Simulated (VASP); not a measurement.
# Electron bands of Ta₂Si, by element

Ta₂Si (space group I4/mcm, No. 140), a = 6.092 Å and c = 4.979 Å. A PBEsol calculation by VASP (8 × 8 × 8 k-points). The size of the dots shows how much of each state lies on each element, as shares of the weight projected on atoms.

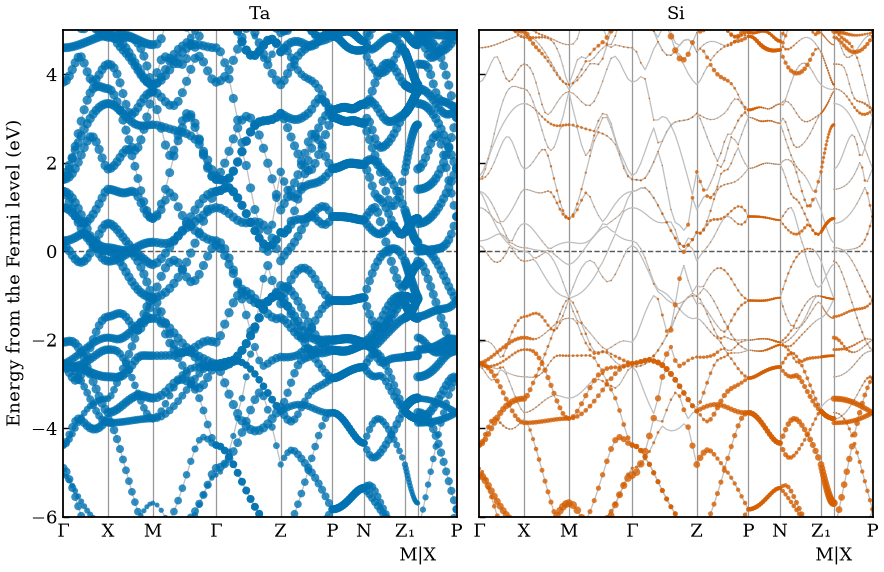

Within 0.3 eV of the Fermi level the states on these lines have 98 % of their weight on Ta and 2 % on Si. Spin–orbit coupling is left out; with Ta in the crystal it would split and shift some of these bands, gaps included. The run says nothing on whether this crystal structure is the stable one.

Measured cost: 57 s on 4 MPI ranks of Intel Xeon 6975P-C (Granite Rapids), shared host (VASP, SCF and bands, PBEsol, Ta2Si, 6 atoms, k-mesh 8×8×8, cutoff 400 eV).
